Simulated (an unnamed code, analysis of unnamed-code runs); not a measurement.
**The substitutional impurity Ca_Ga in GaP (F-43m) at charge −1**

How does the lattice of GaP (F-43m) respond to Ca_Ga at charge −1, and which states lie at the filling edge? The model is a cell of 64 host atoms with 1 Ga taken out and 1 Ca put in.

Calculated with the unnamed code; plane-wave PAW DFT, PBE; relaxation and single points of a defect supercell at fixed charge in a uniform background.

## Step 1: Starting point

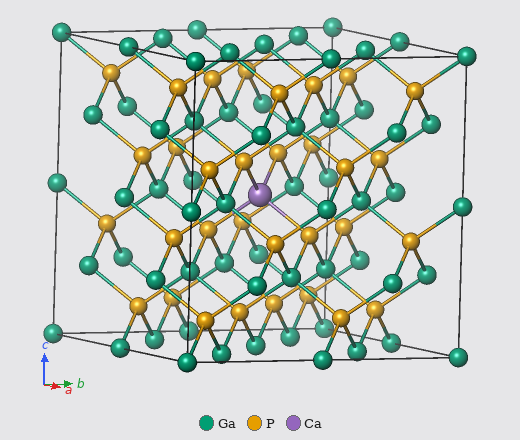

Start, viewed slightly off an axis; gallium teal, phosphorus orange, calcium purple. Bonds to atoms that aren't drawn are left out. Some periodic images of atoms are drawn too.

The cell holds 64 atoms: 31 Ga, 32 P and 1 Ca. Cell: a = 11.012 Å, b = 11.012 Å, c = 11.012 Å, α = 90.0°, β = 90.0°, γ = 90.0°. It derives from GaP (space group F-43m). Nearest the centre at fractional (0.500, 0.500, 0.500): Ca57 at 0.00 Å, P8 at 2.38 Å, P46 at 2.38 Å, P31 at 2.38 Å, P53 at 2.38 Å, Ga34 at 3.89 Å, Ga19 at 3.89 Å, Ga12 at 3.89 Å. The cell carries charge −1.

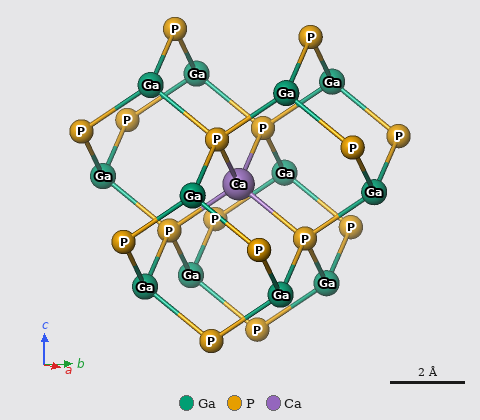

The atoms within 5 Å of the centre.

Coordinates:

```xyz
64
Lattice="11.0120 0.0000 0.0000 0.0000 0.0000 -11.0120 0.0000 11.0120 0.0000" Properties=species:S:1:pos:R:3 pbc="T T T"
Ga    0.0000    0.0000    0.0000
Ga    0.0000    2.7530   -2.7530
Ga    2.7530    2.7530    0.0000
Ga    2.7530    0.0000   -2.7530
P     1.3765    4.1295   -1.3765
P     1.3765    1.3765   -4.1295
P     4.1295    1.3765   -1.3765
P     4.1295    4.1295   -4.1295
Ga    0.0000    5.5060    0.0000
Ga    0.0000    8.2590   -2.7530
Ga    2.7530    8.2590    0.0000
Ga    2.7530    5.5060   -2.7530
P     1.3765    9.6355   -1.3765
P     1.3765    6.8825   -4.1295
P     4.1295    6.8825   -1.3765
P     4.1295    9.6355   -4.1295
Ga    0.0000    0.0000   -5.5060
Ga    0.0000    2.7530   -8.2590
Ga    2.7530    2.7530   -5.5060
Ga    2.7530    0.0000   -8.2590
P     1.3765    4.1295   -6.8825
P     1.3765    1.3765   -9.6355
P     4.1295    1.3765   -6.8825
P     4.1295    4.1295   -9.6355
Ga    0.0000    5.5060   -5.5060
Ga    0.0000    8.2590   -8.2590
Ga    2.7530    8.2590   -5.5060
Ga    2.7530    5.5060   -8.2590
P     1.3765    9.6355   -6.8825
P     1.3765    6.8825   -9.6355
P     4.1295    6.8825   -6.8825
P     4.1295    9.6355   -9.6355
Ga    5.5060    0.0000    0.0000
Ga    5.5060    2.7530   -2.7530
Ga    8.2590    2.7530    0.0000
Ga    8.2590    0.0000   -2.7530
P     6.8825    4.1295   -1.3765
P     6.8825    1.3765   -4.1295
P     9.6355    1.3765   -1.3765
P     9.6355    4.1295   -4.1295
Ga    5.5060    5.5060    0.0000
Ga    5.5060    8.2590   -2.7530
Ga    8.2590    8.2590    0.0000
Ga    8.2590    5.5060   -2.7530
P     6.8825    9.6355   -1.3765
P     6.8825    6.8825   -4.1295
P     9.6355    6.8825   -1.3765
P     9.6355    9.6355   -4.1295
Ga    5.5060    0.0000   -5.5060
Ga    5.5060    2.7530   -8.2590
Ga    8.2590    2.7530   -5.5060
Ga    8.2590    0.0000   -8.2590
P     6.8825    4.1295   -6.8825
P     6.8825    1.3765   -9.6355
P     9.6355    1.3765   -6.8825
P     9.6355    4.1295   -9.6355
Ca    5.5060    5.5060   -5.5060
Ga    5.5060    8.2590   -8.2590
Ga    8.2590    8.2590   -5.5060
Ga    8.2590    5.5060   -8.2590
P     6.8825    9.6355   -6.8825
P     6.8825    6.8825   -9.6355
P     9.6355    6.8825   -6.8825
P     9.6355    9.6355   -9.6355
```

Known beforehand: the electronic dielectric constant, 10.63, and the static one, 12.86, from a response run on this crystal (DFPT, PBE) at that run's own cell.

The cell's shortest repeat is 11.0 Å.

## Step 2: Relaxation, PBE

Random displacements of about 0.05 Å break the site symmetry at the start, so that the relaxation can reach a distorted minimum if there is one. Forces are taken at the zone centre alone. The cell holds 1 electron more than the neutral one, with a uniform background that keeps it neutral on the whole.

The input, qm1.relax_smeared/input.yaml:

```yaml
crystal:
  lattice:
    - [5.50598403, 0.0, 0.0]
    - [0.0, 0.0, -5.50598403]
    - [0.0, 5.50598403, 0.0]
  atoms:
    - { symbol: Ga, position: [0.0, 0.0, 0.0] }
    - { symbol: Ga, position: [0.0, 0.5, 0.5] }
    - { symbol: Ga, position: [0.5, 0.0, 0.5] }
    - { symbol: Ga, position: [0.5, 0.5, 0.0] }
    - { symbol: P, position: [0.25, 0.25, 0.75] }
    - { symbol: P, position: [0.25, 0.75, 0.25] }
    - { symbol: P, position: [0.75, 0.25, 0.25] }
    - { symbol: P, position: [0.75, 0.75, 0.75] }
  supercell: [2, 2, 2]
  defects: [{ substitution: { at: 56, symbol: Ca } }]
total_charge: -1
basis:
  ecutwfc: 420
  xc_grid: 2
hamiltonian:
  xc: pbe
kpoints:
  mp_grid: { grid: [1, 1, 1] }
scf:
  occupations: { method: fermi_dirac, width: 0.01 }
  max_iter: 60
output:
  forces: true
  charged_corrections: { epsilon: 10.63, static_epsilon: 12.86 }
relax:
  f_tol: 0.01
  max_steps: 80
  random_displacement: { amplitude: 0.05, seed: 4934 }
checkpoint:
  write: "../qm1.relax_smeared.run"
  compress: false
  write_wavefunctions: true
  write_every: 100000
```

Run with:

```console
dft run input.yaml --threads 4 --pin off --max-ram 14131MiB --backend cpu --events-out ev --progress --plain --runs-dir out
```

Numbers of over 12 decimals in the logs are rounded to 6 here.

Log:

```text
[... repeated set-up lines and file paths are left out, and long positions are rounded to six places ...]
Engine: dft, aarch64-unknown-linux-gnu
Pseudopotentials: kind: paw
Pseudopotential: Ga, paw, valence charge 13, recommended cutoff 420 eV (normal), Ga.paw
Pseudopotential: P, paw, valence charge 5, recommended cutoff 420 eV (normal), P.paw
Pseudopotential: Ca, paw, valence charge 10, recommended cutoff 420 eV (normal), Ca.paw
Functional definition: PBE
  parameter kappa = 0.804
  parameter beta = 0.066725
  exchange = pbe_x(kappa = kappa, mu = beta*pi^2/3)
  correlation = pbe_c(beta = beta)
Crystal: 64 atoms, lattice volume = 1335.349 Å³
Basis set: ecut = 420 eV, 26001 PW (Γ), exchange–correlation on 150×150×150 points (8 copies of the dense FFT grid, shifted against one another)
Bands: 351, of which v1, the nominal top of the filled ones, is band 287 counted from 1 (286 counted from 0)
Symmetry: 1 space group operations
k-points: 1
Non-local potential: Ga, projectors of the file, l = 0: 2, l = 1: 2, l = 2: 3, l = 3: 1
Non-local potential: P, projectors of the file, l = 0: 2, l = 1: 2, l = 2: 2
Non-local potential: Ca, projectors of the file, l = 0: 3, l = 1: 2, l = 2: 2
PAW form: soft (Blöchl's): semilocal exchange-correlation on the pseudo side does not see the compensation charge
PAW one-centre angular grid: Ga, 590 points (default); XC on 64 Gauss nodes
PAW one-centre angular grid: P, 110 points (default); XC on 64 Gauss nodes
PAW one-centre angular grid: Ca, 110 points (default); XC on 64 Gauss nodes
Initial density: superposition of atomic densities (neutral atoms scaled as one to the charged cell's electrons: chi_scale 0, normalization atom), corrected by the library's trained network
Initial wavefunctions: pseudopotential atomic-orbital guess
Functional: x = pbe(κ = 0.804, μ = 0.219515), c = pbe(β = 0.066725)
SCF iter   1: F=—  HF=-143285.096300 eV  |F-HF|=—  |Δ(HF+E_count)|=         —  Δρ=5.83e-3  dr2=4.16e-1  ethr=1.77e-3  ⟨swp⟩=8.0  Hψ=1442  notcnv=0  defer=24
preconditioner: auto → Resta (q_TF=auto, 2.370 Å⁻¹)  ε∞=4.2  [insulator: Δε(μ)=1.464 eV  Ē_g=13.661 eV  σ=0.010 eV  W_gap=1.00  n_scr=304 (ndim 8)  ℏωp=24.3 eV  f_vac=0.015  D(μ)=0.00/eV (n_scr^D=0)  ε∞_Penn≈4.2]
SCF iter   2: F=—  HF=-143284.945593 eV  |F-HF|=—  |Δ(HF+E_count)|=   1.51e-1  Δρ=1.43e-3  dr2=3.36e-2  ethr=7.24e-5  ⟨swp⟩=3.0  Hψ=704  notcnv=0  defer=54
SCF iter   3: F=—  HF=-143284.925901 eV  |F-HF|=—  |Δ(HF+E_count)|=   1.97e-2  Δρ=9.15e-4  dr2=1.20e-2  ethr=5.86e-6  ⟨swp⟩=3.0  Hψ=591  notcnv=0  defer=54
SCF iter   4: F=—  HF=-143284.924247 eV  |F-HF|=—  |Δ(HF+E_count)|=   1.65e-3  Δρ=2.64e-4  dr2=5.72e-4  ethr=2.09e-6  ⟨swp⟩=2.0  Hψ=590  notcnv=0  defer=54
SCF iter   5: F=—  HF=-143284.924468 eV  |F-HF|=—  |Δ(HF+E_count)|=   2.21e-4  Δρ=5.63e-5  dr2=5.77e-5  ethr=9.97e-8  ⟨swp⟩=2.0  Hψ=580  notcnv=0  defer=54
SCF iter   6: F=—  HF=-143284.924483 eV  |F-HF|=—  |Δ(HF+E_count)|=   1.49e-5  Δρ=1.93e-5  dr2=1.34e-5  ethr=1.00e-8  ⟨swp⟩=3.0  Hψ=589  notcnv=0  defer=54
SCF iter   7: F=-143284.924486 eV  HF=-143284.924485 eV  |F-HF|=1.23e-6  |Δ(HF+E_count)|=   1.95e-6  Δρ=9.70e-6  dr2=1.68e-6  ethr=4.36e-10  ⟨swp⟩=3.0  Hψ=1480  notcnv=0
SCF 1 converged in 7 iterations: F = -143284.924486 eV  dr2 = 1.68e-6
  greatest PAW one-centre occupation: 0.996 electrons in one spin orbital (limit 2), on the Ca atom at site 56 (counted from 0), in its partial waves of l = 0
relax step   1: F+E_penalty+E_count = -143284.92448626 eV  Δ(F+E_penalty+E_count) = +0.000e0 eV  max|allowed force component| = 2.907e0 eV/Å  Δτ_max = 0.0000 Å  (7 SCF iters, dr2 threshold 2.50e-6 eV, accepted)
[... the SCF cycles and remarks between the steps are left out from here to the last step ...]
relax step   2: F+E_penalty+E_count = -143286.95470477 eV  Δ(F+E_penalty+E_count) = -2.030e0 eV  max|allowed force component| = 1.021e0 eV/Å  Δτ_max = 0.1942 Å  (5 SCF iters, dr2 threshold 1.00e-4 eV, accepted)
relax step   3: F+E_penalty+E_count = -143287.42681716 eV  Δ(F+E_penalty+E_count) = -4.721e-1 eV  max|allowed force component| = 8.536e-2 eV/Å  Δτ_max = 0.1320 Å  (6 SCF iters, dr2 threshold 6.52e-5 eV, accepted)
relax step   4: F+E_penalty+E_count = -143287.43379552 eV  Δ(F+E_penalty+E_count) = -6.978e-3 eV  max|allowed force component| = 4.172e-3 eV/Å  Δτ_max = 0.0179 Å  (6 SCF iters, dr2 threshold 4.55e-7 eV, accepted)
iter 1 solved again at ethr=2.36e-11 eV; its pass at ethr=3.10e-3 eV (dr2=1.36e-7 eV) is discarded
SCF iter   1: F=—  HF=-143287.433788 eV  |F-HF|=—  |Δ(HF+E_count)|=         —  Δρ=2.89e-6  dr2=1.36e-7  ethr=2.36e-11  ⟨swp⟩=1.0  Hψ=975  notcnv=0  defer=54
SCF iter   2: F=-143287.433796 eV  HF=-143287.433795 eV  |F-HF|=5.86e-8  |Δ(HF+E_count)|=   7.09e-6  Δρ=1.85e-6  dr2=5.79e-8  ethr=1.74e-11  ⟨swp⟩=3.0  Hψ=1242  notcnv=0
SCF 5 converged in 2 iterations: F = -143287.433796 eV  dr2 = 5.79e-8
relax step   5: F+E_penalty+E_count = -143287.43379554 eV  Δ(F+E_penalty+E_count) = -2.072e-8 eV  max|allowed force component| = 4.172e-3 eV/Å  Δτ_max = 0.0000 Å  (2 SCF iters, accepted)
NSCF: frozen V_eff on 1 k-points
the band table was solved once a step of the walk had ended and its energy, with any forces and stress, was formed, with the checks that follow a solve (1434 applications of the Hamiltonian). They found nothing against the state; [...]
SCF converged after 2 iterations
Free energy (F): -143287.433796 eV
Harris-Foulkes:  -143287.433795 eV  (|F-HF|=5.86e-8)
Internal energy: -143287.433796 eV  (E = F + TS)
E sigma→0 (E₀):  -143287.433796 eV
Fermi energy:    7.581671 eV
--- Per-component energies (eV) ---
  E_band       = -2070.435563
  E_kinetic    = 6136.410313
  E_local      = -69959.331846  (includes V_loc(G=0)·N_el)
  E_nonlocal   = 14334.423942
  E_hartree    = 32216.899565
  E_xc         = -4254.858299
  E_vxc        = -3924.567052  (∫ρ·V_xc dr)
  E_paw        = -80754.856227  (= ΣΔE_a)
  E_vpaw       = -13091.161761  (= ΣTr[D̂ρ^β])
  E_aug_tail   = -0.002776  (compensation charges beyond the density's cutoff)
  E_ewald      = -41006.118467
  E_smearing   = -0.000000  (= −TS)
  E_closure    = 0.000000  (closes the sum)
  E_deformation_potential = -13.162172  (in the stress; not in F)
  Σ components = -143287.433796   (vs F -143287.433796, Δ=0.00e0)
--- Forces (eV/Å), atoms counted from 1 ---
  atom   1  Ga     0.00111275    -0.00183051     0.00066591
  atom   2  Ga     0.00123368    -0.00269935     0.00127451
  [... 5 atoms left out ...]
  atom   8  P     -0.00263244     0.00070895    -0.00043995
  [... 3 atoms left out ...]
  atom  12  Ga    -0.00173278    -0.00245727     0.00141007
  [... 6 atoms left out ...]
  atom  19  Ga    -0.00018560    -0.00099235     0.00149179
  [... 7 atoms left out ...]
  atom  27  Ga    -0.00128236     0.00202484    -0.00135643
  [... 3 atoms left out ...]
  atom  31  P      0.00263313    -0.00384037     0.00148238
  [... 10 atoms left out ...]
  atom  42  Ga     0.00245320     0.00313856     0.00012322
  [... 1 atom left out ...]
  atom  44  Ga     0.00178509     0.00234298     0.00190462
  [... 1 atom left out ...]
  atom  46  P     -0.00066732    -0.00150701    -0.00188122
  [... 6 atoms left out ...]
  atom  53  P     -0.00128198     0.00281833     0.00338235
  [... 3 atoms left out ...]
  atom  57  Ca    -0.00133022    -0.00095761     0.00153477
  [... 7 atoms left out ...]
  max |Σ_I F_I| component: 5.37e-5 eV/Å
--- Charged-cell corrections in eV (Makov–Payne, q = -1.000 e, ε = 12.860) ---
  F (periodic)     = -143287.433796  (uncorrected; the corrections below are reported, never added to it)
  E_corr1          = +0.144252  (monopole, q²α_M/2εL)
  F Makov-Payne    = -143287.289544  (F + E_corr1; no measured alignment; for a localised charge, not one spread in a band: unchecked)
  no potential alignment in this run, which stands beside a crystal: run the host's input off dft write-host-input, and read the two finished runs by dft place-levels (neither reads a slab, a wire or a sheet, whose cell leaves a vacuum)
--- Band table (eV) ---
  k-point 0: bands = ["-32.4710", "-13.6039", "-13.6030", "-13.6029", [... 343 left out ...] "12.2459", "12.2462", "12.2474", "12.2741"]
--- Relaxed structure (5 steps of the walk, 5 accepted, 0 SCFs on fresh bases) ---
  F+E_penalty+E_count = -143287.43379554 eV   max|allowed force component| = 4.172e-3 eV/Å
  atoms:
    - { symbol: Ga, position: [-0.000116, 0.000361, 0.000357] }
    - { symbol: Ga, position: [-0.000269, 0.250552, 0.250531] }
    [... 5 atoms left out ...]
    - { symbol: P, position: [0.360943, 0.361425, 0.361381] }
    [... 3 atoms left out ...]
    - { symbol: Ga, position: [0.246935, 0.247396, 0.498075] }
    [... 6 atoms left out ...]
    - { symbol: Ga, position: [0.246905, 0.498077, 0.247332] }
    [... 7 atoms left out ...]
    - { symbol: Ga, position: [0.246818, 0.502563, 0.753434] }
    [... 3 atoms left out ...]
    - { symbol: P, position: [0.360538, 0.639740, 0.639783] }
    [... 10 atoms left out ...]
    - { symbol: Ga, position: [0.502112, 0.247291, 0.753357] }
    [... 1 atom left out ...]
    - { symbol: Ga, position: [0.752953, 0.247283, 0.502565] }
    [... 1 atom left out ...]
    - { symbol: P, position: [0.639211, 0.361073, 0.639639] }
    [... 6 atoms left out ...]
    - { symbol: P, position: [0.639260, 0.639755, 0.360972] }
    [... 3 atoms left out ...]
    - { symbol: Ca, position: [0.500165, 0.500770, 0.500633] }
    [... 7 atoms left out ...]
```

The job ended after 60 s (4 threads of Arm Neoverse V1, shared host; peak memory 1.7 GiB; 3.8 min of CPU time).

Relaxation path:

```csv
step,energy less that of the first step (eV),largest force component (eV/Å)
1,0.0000,2.9066
2,-2.0302,1.0213
3,-2.5023,0.0854
4,-2.5093,0.0042
5,-2.5093,0.0042
```

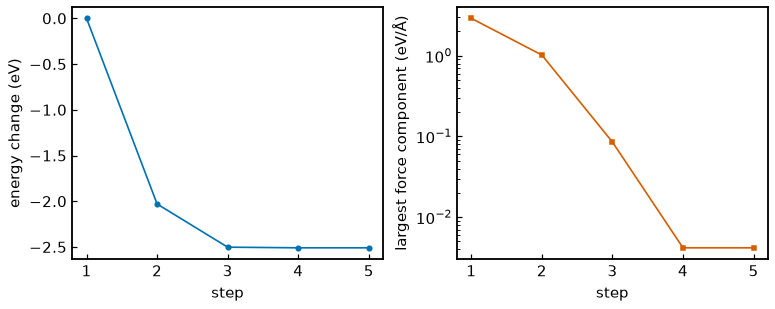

Energy and largest force along the relaxation.

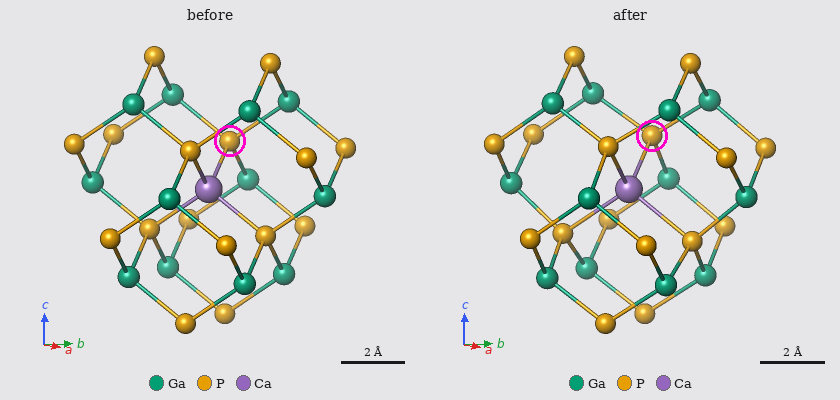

Before and after: the atoms that start within 5 Å of the centre. P31, which moves most, is ringed if it is among them.

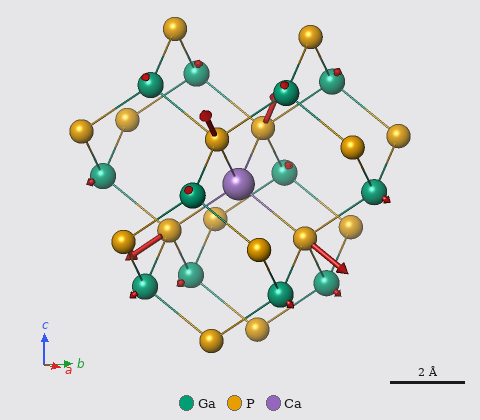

Displacements in the relaxation from the typed sites near the centre, exaggerated, the mean shift taken out; the longest in the cell stands for 0.27 Å.

The atoms that moved most (Å, from the sites as typed, ahead of the random displacement, the mean shift of all atoms taken out):

```csv
atom,dx,dy,dz,length
P31,-0.158,0.159,-0.158,0.274
P53,0.158,-0.158,-0.158,0.274
P46,0.157,0.157,0.158,0.273
P8,-0.154,-0.154,0.154,0.267
Ga60,0.034,-0.025,-0.034,0.055
Ga58,-0.025,0.034,-0.034,0.055
Ga27,-0.034,0.034,-0.024,0.054
Ga59,0.034,0.034,0.025,0.054
```

The largest force component ends at 0.0042 eV/Å, within the tolerance of 0.01 eV/Å. The energy fell by 2.51 eV, counted from the randomly displaced start.

Neighbours of Ca57 at the end:

```csv
atom,distance (Å)
P53,2.656
P31,2.656
P46,2.656
P8,2.656
Ga58,3.937
Ga60,3.937
Ga59,3.937
Ga28,3.940
Ga50,3.940
Ga51,3.941
Ga27,3.941
Ga42,3.942
Ga44,3.942
Ga19,3.945
Ga34,3.945
Ga12,3.945
```

[end of part 1 of 2]

[Logs are printed without paths, hosts, clocks, repeated set-up lines and the standing remarks that a program may print on its own settings, such as how far it seeks lower states.]

[Hosts, paths, dates, database ids (printed as entryN), source tags and the programs' standing remarks are cut or masked in the printed files.]

[A defect's name tells the site on which it was built; relaxed atoms can leave that site.]

[For some hosts the program warned that the k-mesh of the response run may be too coarse for force constants and the static dielectric constant; such warnings are not shown here.]
